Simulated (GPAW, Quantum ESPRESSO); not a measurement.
# Core-hole calculation of the Ti K edge in LaTiO3 (Pm-3m), part 2 of 4

Aim: the Ti K edge of LaTiO3 (Pm-3m) by two routes, a Lanczos recursion (XSpectra) and a sum over empty bands (GPAW), to see which features are robust.

Quantum ESPRESSO 7.5 and GPAW 26.7.0; core-hole supercells, plane-wave PAW LDA.

So far. Step 2 (Ground state of the crystal (Quantum ESPRESSO)): The mesh shows no gap, so the system is treated as a metal and the core electron is put at the Fermi level (neutral cell). Step 3 (Spectrum without a core hole, Ti atom 2 (Quantum …): Main maxima below 30 eV (height): 3.5 eV (0.30), 12.7 eV (2.41), 13.7 eV (2.37), 20.1 eV (2.36), 22.0 eV (2.58), 24.6 eV (2.46) and 30.0 eV (2.60). A K edge sees empty p states.

### Step 6. The atom with a core hole (Quantum ESPRESSO)

Level of this step: all-electron atom with a core hole and its PAW potential, LDA, scalar-relativistic (Quantum ESPRESSO).

The frozen core must hold the hole, so the absorber gets a data set of its own.

File Ti.lda-nx-kjpaw-1sch.ld1.in:

```
&input
   title='Ti', zed=22., rel=1, iswitch=3, dft='PZ',
   config='1s1 2s2 2p6 3s2 3p6 4s2 4p0 3d3'
/
&inputp
   file_pseudopw='Ti.lda-nx-kjpaw-1sch.UPF', author='',
   lpaw=.true.,
   pseudotype=3,
   lloc=-1,
   rcloc=2.55,
   which_augfun='PSQ',
   rmatch_augfun_nc=.true.,
   nlcc=.true.,
   new_core_ps=.true.,
   rcore=1.3,
   tm=.true.,
   zval=5,
   lgipaw_reconstruction=.true., use_paw_as_gipaw=.true.
/
6
4S  1  0  2.00  0.00  2.00  2.75  0.0
4S  1  0  0.00  3.00  2.00  2.75  0.0
4P  2  1  0.00  0.00  2.00  2.75  0.0
4P  2  1  0.00  3.00  2.00  2.75  0.0
3D  3  2  3.00  0.00  1.20  2.30  0.0
3D  3  2  0.00  0.30  1.20  2.30  0.0
```

The run is started by

```console
> ld1.x < Ti.lda-nx-kjpaw-1sch.ld1.in > Ti.lda-nx-kjpaw-1sch.ld1.out
```

Log:

```text
     [... banner and references ...]
PAW data will be used for GIPAW calculation
     --------------------------- All-electron run ----------------------------

     Ti
     scalar relativistic calculation

     atomic number is 22.00
     dft =PZ   lsd =0 sic =0 latt =0  beta=0.20 tr2=1.0E-14
     Exchange-correlation= PZ
                           (   1   1   0   0   0   0   0)
     mesh =1177 r(mesh) = 100.37945 a.u. xmin = -7.00 dx = 0.01250
     1 Ry =  13.60569312 eV, c = 137.03599908

     n l     nl                  e(Ry)          e(Ha)          e(eV)
     1 0     1S 1( 1.00)      -374.7178      -187.3589     -5098.2948
     2 0     2S 1( 2.00)       -42.9237       -21.4619      -584.0067
     2 1     2P 1( 6.00)       -36.8948       -18.4474      -501.9799
[...]
final scf error:  6.8E-15 reached in  33 iterations

     Etot =   -1338.010109 Ry,    -669.005054 Ha,  -18204.554937 eV

     Ekin =    1346.381453 Ry,     673.190727 Ha,   18318.452881 eV
     Encl =   -3262.443540 Ry,   -1631.221770 Ha,  -44387.805635 eV
     Eh   =     646.983832 Ry,     323.491916 Ha,    8802.663471 eV
     Exc  =     -68.931854 Ry,     -34.465927 Ha,    -937.865654 eV

     normalization and overlap integrals

     s(1S/1S) =  1.000000  <r> =   0.0688  <r2> =    0.0063  r(max) =   0.0455
     s(1S/2S) = -0.002286
     s(1S/3S) = -0.000832
     s(1S/4S) = -0.000225
     s(2S/2S) =  1.000000  <r> =   0.3148  <r2> =    0.1171  r(max) =   0.2616
[...]
s(2P/2P) =  1.000000  <r> =   0.2756  <r2> =    0.0935  r(max) =   0.2089
     s(2P/3P) = -0.000380
     s(2P/4P) = -0.000075
     s(3S/3S) =  1.000000  <r> =   0.9657  <r2> =    1.0774  r(max) =   0.8365
[...]
Ekin =    1346.381453 Ry,     673.190727 Ha,   18318.452881 eV
     Encl =   -3262.443540 Ry,   -1631.221770 Ha,  -44387.805635 eV
     Eh   =     646.983832 Ry,     323.491916 Ha,    8802.663471 eV
     Exc  =     -68.931854 Ry,     -34.465927 Ha,    -937.865654 eV

     normalization and overlap integrals

[...]
s(2S/4S) = -0.000126
     s(2P/2P) =  1.000000  <r> =   0.2756  <r2> =    0.0935  r(max) =   0.2089
     s(2P/3P) = -0.000380
     s(2P/4P) = -0.000075
     s(3S/3S) =  1.000000  <r> =   0.9657  <r2> =    1.0774  r(max) =   0.8365
     s(3S/4S) = -0.000071
     s(3P/3P) =  1.000000  <r> =   1.0196  <r2> =    1.2276  r(max) =   0.8470
     s(3P/4P) = -0.000044
     s(4S/4S) =  1.000000  <r> =   3.3753  <r2> =   13.1721  r(max) =   2.7772
     s(4P/4P) =  1.000000  <r> =   4.6040  <r2> =   25.0284  r(max) =   3.6563
     s(3D/3D) =  1.000000  <r> =   1.4254  <r2> =    2.7477  r(max) =   0.8794

     ------------------------ End of All-electron run ------------------------

     ---------------------- Testing the pseudopotential ----------------------

     Ti
     scalar relativistic calculation

     atomic number is 22.00   valence charge is  5.00
     dft = SLA  PZ   NOGX NOGC   lsd =0 sic =0 latt =0  beta=0.20 tr2=1.0E-14
     mesh =1177 r(mesh) = 100.37945 xmin = -7.00 dx = 0.01250

     n l     nl             e AE (Ry)        e PS (Ry)    De AE-PS (Ry)
[...]
2 1     4P   1( 0.00)       -0.11621       -0.11621       -0.00000
     3 2     3D   1( 3.00)       -0.41875       -0.41875        0.00000

     eps = 3.2E-18  iter =  4

     Etot =   -1338.010109 Ry,    -669.005054 Ha,  -18204.554937 eV
     Etotps =   -75.760071 Ry,     -37.880035 Ha,   -1030.768272 eV

     Ekin =      31.303198 Ry,      15.651599 Ha,     425.901701 eV
     Encl =     -49.203353 Ry,     -24.601676 Ha,    -669.445716 eV
     Ehrt =      11.071937 Ry,       5.535969 Ha,     150.641378 eV
     Ecxc =     -68.931853 Ry,     -34.465926 Ha,    -937.865634 eV
     (Ecc =     -16.136390 Ry,      -8.068195 Ha,    -219.546775 eV)

     ---------------------- End of pseudopotential test ----------------------
```

It took 0.87 s on 1 MPI rank of Arm Neoverse N1, shared host; peak memory 0.12 GiB.

Removing the core electron and adding it to the valence shell costs the free atom 4972.0 eV.

### Step 7. Supercell with XCH, Ti atom 2 (Quantum ESPRESSO)

The holes are 5.5 Å apart. The excited electron is kept in the cell, where it fills the lowest empty states and screens the hole.

File scf.in:

```
&control
   calculation='scf', prefix='x', pseudo_dir='../pp', outdir='tmp', tprnfor=.true.
/
&system
   ibrav=0, nat=10, ntyp=4, nbnd=42
   ecutwfc=75, ecutrho=560
   occupations='smearing', smearing='mv', degauss=0.015
/
&electrons
   conv_thr=1.0e-07, electron_maxstep=120
   mixing_beta=0.5
/
ATOMIC_SPECIES
La 1.0 La.lda-spfn-kjpaw.UPF
Ti0 1.0 Ti.lda-nx-kjpaw-1sch.UPF
Ti 1.0 Ti.lda-nx-kjpaw.UPF
O 1.0 O.lda-n-kjpaw.UPF
CELL_PARAMETERS angstrom
  3.92000000 0.00000000 3.92000000
  0.00000000 3.92000000 3.92000000
  -3.92000000 0.00000000 3.92000000
ATOMIC_POSITIONS crystal
La   0.00000000 0.00000000 0.00000000
La   0.50000000 0.00000000 0.50000000
Ti0  0.25000000 0.50000000 0.75000000
Ti   0.75000000 0.50000000 0.25000000
O    0.50000000 0.00000000 0.00000000
O    0.00000000 0.00000000 0.50000000
O    0.00000000 0.50000000 0.00000000
O    0.50000000 0.50000000 0.50000000
O    0.00000000 0.50000000 0.50000000
O    0.50000000 0.50000000 0.00000000
K_POINTS automatic
7 7 7 0 0 0
```

The run is started by

```console
> OMP_NUM_THREADS=1 mpirun --oversubscribe --bind-to none -np 4 pw.x -nk 4 -in scf.in > scf.out
```

Log:

```text
     [... banner and references ...]
[banner, memory and clock lines left out]
using ibrav=0 with symmetry is DISCOURAGED, use correct ibrav instead

     G-vector sticks info

     bravais-lattice index     =            0
     lattice parameter (alat)  =      10.4761  a.u.
     unit-cell volume          =     812.9892 (a.u.)^3
     number of atoms/cell      =           10
     number of atomic types    =            4
     number of electrons       =        67.00
     number of Kohn-Sham states=           42
     kinetic-energy cutoff     =      75.0000  Ry
     charge density cutoff     =     560.0000  Ry
     scf convergence threshold =      1.0E-07
     mixing beta               =       0.5000
     number of iterations used =            8  plain     mixing
     Exchange-correlation= SLA  PZ   NOGX NOGC
                           (   1   1   0   0   0   0   0)

     celldm(1)=  10.476107  celldm(2)=   0.000000  celldm(3)=   0.000000
     celldm(4)=   0.000000  celldm(5)=   0.000000  celldm(6)=   0.000000

     crystal axes: (cart. coord. in units of alat)
               a(1) = (   0.707107   0.000000   0.707107 )
               a(2) = (   0.000000   0.707107   0.707107 )
               a(3) = (  -0.707107   0.000000   0.707107 )

     reciprocal axes: (cart. coord. in units 2 pi/alat)
               b(1) = (  0.707107 -0.707107  0.707107 )
               b(2) = (  0.000000  1.414214 -0.000000 )
               b(3) = ( -0.707107 -0.707107  0.707107 )

     PseudoPot. #1 for La:     Pseudo is Projector augmented-wave + core cor, Zval = 11.0

     PseudoPot. #2 for Ti:     Pseudo is Projector augmented-wave + core cor, Zval =  5.0

[...]
iteration # 24     ecut=    75.00 Ry     beta= 0.50
     Davidson diagonalization with overlap
     ethr =  2.35E-10,  avg # of iterations =  7.3

     End of self-consistent calculation

          k = 0.0000 0.0000 0.0000 (  8873 PWs)   bands (ev):

   -20.3419 -20.1887  -6.8995  -5.9037  -5.9037  -5.7939  -5.7939  -5.7939
    -4.3808  -4.3808  -4.3808  -3.8768  -3.8768  -3.8768   5.5099   6.4732
     6.4732   6.9466   6.9466   6.9466   7.3635   7.3635   7.3635   8.6295
     8.6295   8.6295   9.8853   9.8853   9.8853   9.9288   9.9288   9.9288
    12.3759  12.3759  12.3759  13.3960  13.3960  14.4256  14.4257  14.4259
    14.6660  14.8197

     [... bands of 19 further k-points ...]

     the Fermi energy is    13.4121 ev

!    total energy              =   -1296.84452548 Ry
     total all-electron energy =    -37890.149335 Ry
     estimated scf accuracy    <          6.8E-09 Ry
     smearing contrib. (-TS)   =      -0.00105018 Ry
     internal energy E=F+TS    =   -1296.84347530 Ry

     The total energy is F=E-TS. E is the sum of the following terms:
     one-electron contribution =      -5.74256807 Ry
     hartree contribution      =      56.85493316 Ry
     xc contribution           =    -231.12261592 Ry
     ewald contribution        =    -312.93519650 Ry
     one-center paw contrib.   =    -803.89802798 Ry

     convergence has been achieved in  24 iterations

     Forces acting on atoms (cartesian axes, Ry/au):

     atom    1 type  1   force =    -0.00000000    0.00000000   -0.00000000
     atom    2 type  1   force =     0.00000000    0.00000000    0.00000000
     atom    3 type  2   force =     0.00000000    0.00000000    0.00000000
[...]
atom    9 type  4   force =    -0.00000000    0.00000000    0.01309969
     atom   10 type  4   force =    -0.00000000   -0.00000000   -0.01309969

     Total force =     0.032088     Total SCF correction =     0.000073

     XML data file, charge density, pseudopotentials, collected wavefunctions
```

Elapsed: 5.5 min, on 4 MPI ranks; peak memory 0.62 GiB; 22 min of CPU time.

Energy with the hole: -515521.744 eV, cores included.

### Step 8. Spectrum with XCH, Ti atom 2 (Quantum ESPRESSO)

The Lanczos recursion gives the spectrum without computing empty bands; each polarisation needs a run of its own on the full k mesh. xe0 is set between filled and empty states, and states below it are cut, here at the Fermi level, which holds the excited electron. The file of filecore holds the core orbital, taken from the hole-free data set.

File xspectra.in:

```
&input_xspectra
   calculation='xanes_dipole', edge='K'
   prefix='x', outdir='tmp', xiabs=2, xe0=13.4121
   xonly_plot=.false., x_save_file='xanes.sav'
   xniter=3000, xcheck_conv=20, xerror=0.005
   xcoordcrys=.false., xepsilon(1)=1, xepsilon(2)=0, xepsilon(3)=0
/
&plot
   xnepoint=352, xemin=-10, xemax=45, terminator=.true., cut_occ_states=.true.
   xgamma=0.47
/
&pseudos
   filecore='../Ti.wfc'
/
&cut_occ
   cut_desmooth=0.1, cut_stepl=0.05, cut_stepu=0.05, cut_ierror=1e-5
/
6 6 6 0 0 0
```

The run is started by

```console
> OMP_NUM_THREADS=1 mpirun --oversubscribe --bind-to none -np 4 xspectra.x -nk 4 -in xspectra.in > xspectra.out
```

Log:

```text
     [... banner and references ...]
Reading input_file

     calculation: xanes_dipole

     xepsilon  [cartesian coordinates]:   1.000000   0.000000   0.000000

     xonly_plot: FALSE
        => complete calculation: Lanczos + spectrum plot

     filecore (core-wavefunction file): ../Ti.wfc

     main plot parameters:
        cut_occ_states: TRUE
        gamma_mode:  constant
        -> using xgamma [eV]:  0.47
        xemin [eV]: -10.00
        xemax [eV]:  45.00
        xnepoint:  352
        xe0 [eV]:  13.412100 (energy zero read in input file)

     WARNING: variable ef_r is obsolete

                      Reading SCF save directory: x.save

     tmp/x.save/

     Exchange-correlation= PZ
                           (   1   1   0   0   0   0   0)

     G-vector sticks info

                           Getting the Fermi energy

     From SCF save directory:
        ehomo [eV]:   13.7769 (highest occupied level)
        elumo [eV]:   13.7783 (lowest occupied level)
        ef    [eV]:   13.7769

     -> ef (in eV) will be written in x_save_file

                           Energy zero of the spectrum

     -> ef will NOT be used as energy zero of the spectrum
       (because xe0 read in input file)

     G-vector sticks info

     bravais-lattice index     =            0
     lattice parameter (alat)  =      10.4761  a.u.
     unit-cell volume          =     812.9892 (a.u.)^3
     number of atoms/cell      =           10
     number of atomic types    =            4
     number of electrons       =        67.00
     number of Kohn-Sham states=           42
     kinetic-energy cutoff     =      75.0000  Ry
     charge density cutoff     =     560.0000  Ry
     Exchange-correlation= PZ
                           (   1   1   0   0   0   0   0)

     celldm(1)=  10.476107  celldm(2)=   0.000000  celldm(3)=   0.000000
     celldm(4)=   0.000000  celldm(5)=   0.000000  celldm(6)=   0.000000

     crystal axes: (cart. coord. in units of alat)
               a(1) = (   0.707107   0.000000   0.707107 )
               a(2) = (   0.000000   0.707107   0.707107 )
               a(3) = (  -0.707107   0.000000   0.707107 )

     reciprocal axes: (cart. coord. in units 2 pi/alat)
               b(1) = (  0.707107 -0.707107  0.707107 )
               b(2) = (  0.000000  1.414214 -0.000000 )
               b(3) = ( -0.707107 -0.707107  0.707107 )

     PseudoPot. #1 for La:     Pseudo is Projector augmented-wave + core cor, Zval = 11.0

     PseudoPot. #2 for Ti:     Pseudo is Projector augmented-wave + core cor, Zval =  5.0

     PseudoPot. #3 for Ti:     Pseudo is Projector augmented-wave + core cor, Zval =  4.0

     ../pp/O.lda-n-kjpaw.UPF
     Pseudo is Projector augmented-wave + core cor, Zval =  6.0
     Shape of augmentation charge: PSQ
     Using radial grid of 1095 points,  4 beta functions with:
                l(1) =   0
                l(2) =   0
                l(3) =   1
                l(4) =   1
     Q(r) pseudized with 0 coefficients

     atomic species   valence    mass     pseudopotential
     La               11.00     1.00000     La( 1.00)
     Ti0               5.00     1.00000     Ti( 1.00)
     Ti                4.00     1.00000     Ti( 1.00)
     O                 6.00     1.00000     O ( 1.00)

     48 Sym. Ops., with inversion, found

   Cartesian axes

     site n.     atom                  positions (alat units)
         1        La     tau(   1) = (   0.0000000   0.0000000   0.0000000  )
         2        La     tau(   2) = (   0.0000000   0.0000000   0.7071068  )
         3        Ti0    tau(   3) = (  -0.3535534   0.3535534   1.0606602  )
         4        Ti     tau(   4) = (   0.3535534   0.3535534   1.0606602  )
         5        O      tau(   5) = (   0.3535534   0.0000000   0.3535534  )
         6        O      tau(   6) = (  -0.3535534   0.0000000   0.3535534  )
         7        O      tau(   7) = (   0.0000000   0.3535534   0.3535534  )
         8        O      tau(   8) = (   0.0000000   0.3535534   1.0606602  )
         9        O      tau(   9) = (  -0.3535534   0.3535534   0.7071068  )
        10        O      tau(  10) = (   0.3535534   0.3535534   0.7071068  )

     number of k points=   216  Marzari-Vanderbilt smearing, width (Ry)=  0.0150

     Number of k-points >= 100: set verbosity='high' to print them.

     Dense  grid:   182015 G-vectors     FFT dimensions: (  80,  80,  80)

     Smooth grid:    71297 G-vectors     FFT dimensions: (  60,  60,  60)

     The potential is recalculated from file :
     tmp/x.save/charge-density

     Starting wfcs are   82 atomic wfcs
     Checking if some PAW data can be deallocated...

               Reading core wavefunction file for the absorbing atom

     ../Ti.wfc successfully read

                              Attributing the PAW radii
                     for the absorbing atom [units: Bohr radius]

        PAW proj 1: r_paw(l= 0)= 4.12  (1.5*r_cut)
        PAW proj 2: r_paw(l= 0)= 4.12  (1.5*r_cut)
        PAW proj 3: r_paw(l= 1)= 4.12  (1.5*r_cut)
        PAW proj 4: r_paw(l= 1)= 4.12  (1.5*r_cut)
        PAW proj 5: r_paw(l= 2)= 3.45  (1.5*r_cut)
        PAW proj 6: r_paw(l= 2)= 3.45  (1.5*r_cut)

        NB: The calculation will not necessary use all these r_paw values.
            - For a edge in the electric-dipole approximation,
              only the r_paw(l=1) values are used.
            - For a K edge in the electric-quadrupole approximation,
              only the r_paw(l=2) values are used.

            - For a L2 or L3 edge in the electric-quadrupole approximation,

              all projectors (s, p and d) are used.

                          Starting XANES calculation
                     in the electric dipole approximation

     Method of calculation based on the Lanczos recursion algorithm
        - STEP 1: Construction of a kpoint-dependent Lanczos basis,
          in which the Hamiltonian is tridiagonal (each 'iter'
          corresponds to the calculation of one more Lanczos vector)
        - STEP 2: Calculation of the cross-section as a continued fraction
          averaged over the k-points.

     ... Begin STEP 1 ...

        Radial transition matrix element(s) used in the calculation of the
        initial vector of the Lanczos basis (|tilde{phi}_abs> normalized)
        | For PAW proj. (l=1) #1: radial matrix element =   0.005710984
        | For PAW proj. (l=1) #2: radial matrix element =   0.009600194

NB: the    54 k-point are not all listed below because npool=  4
        |-------------------------------------------------------------
        ! k-point #     1:  ( 0.0000,  0.0000,  0.0000),  0.0093,   1
        |-------------------------------------------------------------
 okvan= T
        |   Norm of the initial Lanczos vector: 0.69706617E-02
        |   Estimated error at iter     20:   1.00723997
        |   Estimated error at iter     40:   0.81776817
        |   Estimated error at iter     60:   0.69038478
        |   Estimated error at iter     80:   0.10339790
        |   Estimated error at iter    100:   0.21785832
[...]
!   => CONVERGED at iter    140 with error=  0.00102771
        |-------------------------------------------------------------
        ! k-point #     2:  (-0.1179, -0.1179,  0.1179),  0.0093,   1
        |-------------------------------------------------------------
 okvan= T
        |   Norm of the initial Lanczos vector: 0.69706620E-02
[...]
!   => CONVERGED at iter    480 with error=  0.00327284
        |-------------------------------------------------------------
     [... 51 further k-points ...]
        ! k-point #    54:  (-0.4714, -0.2357,  0.7071),  0.0093,   1
        |-------------------------------------------------------------
 okvan= T
        |   Norm of the initial Lanczos vector: 0.69706617E-02
[...]
|   Estimated error at iter    380:   0.00827162
        |   Estimated error at iter    400:   0.01746508
        |   Estimated error at iter    420:   0.00542371
        !   => CONVERGED at iter    440 with error=  0.00486862

     Results of STEP 1 successfully written in x_save_file
     x_save_file name:
     ->  xanes.sav
     x_save_file version:  2

     ... End STEP 1 ...

     ... Begin STEP 2 ...

     The spectrum is calculated using the following parameters:
        xe0 [eV]:   13.4121
        the occupied states are elimintate from the spectrum
        xemin [eV]: -10.00
        xemax [eV]:  45.00
        xnepoint:  352
        constant broadening parameter [eV]:    0.470
        Core level energy [eV]:  -4966.
         (from electron binding energy of neutral atoms in X-ray data booklet)

     Cross-section successfully written in xanes.dat

     ... End STEP 2 ...

                                END JOB XSpectra
```

It took 8.4 min on 4 MPI ranks; peak memory 0.51 GiB; 33 min of CPU time.

The Ti K spectrum, Ti atom 2, excited-electron core hole (neutral cell) (energy from the energy zero of the input (xe0, at the border of filled and empty states); intensity scaled to a mean of 1 over the first 20 eV; the points at xe0, where the cut of filled states can leave a spike, are interpolated):

```tsv
E (eV)	intensity
-2.0	0.02
-0.5	0.03
1.0	0.08
2.5	0.17
4.0	0.31
5.5	0.18
7.0	0.13
8.5	0.20
10.0	0.42
11.5	1.41
13.0	2.41
14.5	2.32
16.0	1.76
17.5	2.28
19.0	1.47
20.5	2.33
22.0	2.09
23.5	2.04
25.0	2.03
26.5	2.10
28.0	1.99
29.5	2.23
31.0	1.93
```

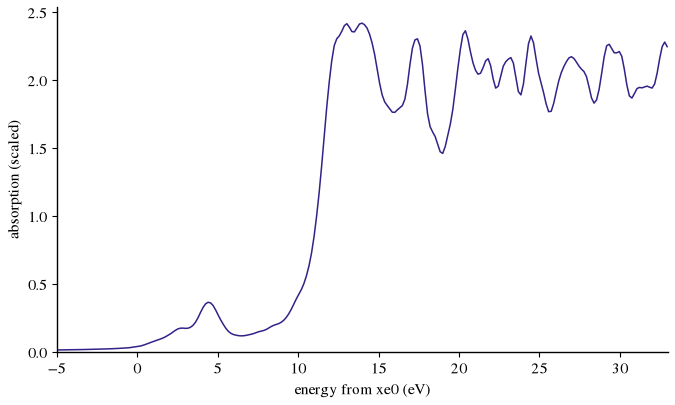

The Ti K edge, Ti atom 2, excited-electron core hole (neutral cell): main maxima at 13.0, 14.0 and 20.4 eV.

Main maxima below 30 eV (height): 4.4 eV (0.37), 13.0 eV (2.42), 14.0 eV (2.42), 17.4 eV (2.31), 20.4 eV (2.37), 24.5 eV (2.33) and 29.3 eV (2.27). 

The total-energy difference is 4971.74 eV. One term is added: -22.68 eV, since the hole is spin-paired here and a spin-polarised one costs that much less in the free atom (computed apart). The photon energy is then 4949.06 eV. The tabulated edge of the element is 4966 eV. The functional leaves an error in such absolute values: in the free atom LDA prices this hole 13.2 eV below PBE (computed apart), and PBE is itself good to a few eV.

(Continued in part 3 of 4.)

[Banner, clock and machine lines of the logs are left out without a mark of their own.]

[Logs are printed without paths, hosts, clocks, repeated set-up lines and the standing remarks that a program may print on its own settings, such as how far it seeks lower states.]

[Hosts, paths, dates, database ids (printed as entryN), source tags and the programs' standing remarks are cut or masked in the printed files.]

[Lists of maxima count a maximum above −3 eV only where it reaches 4 % of the highest in the window and stands out from its surroundings by 2 % of it (1.5 % where it reaches 55 %); shoulders and weaker maxima are passed over, and of the rest the first, up to two pre-edge ones and the few strongest are named.]
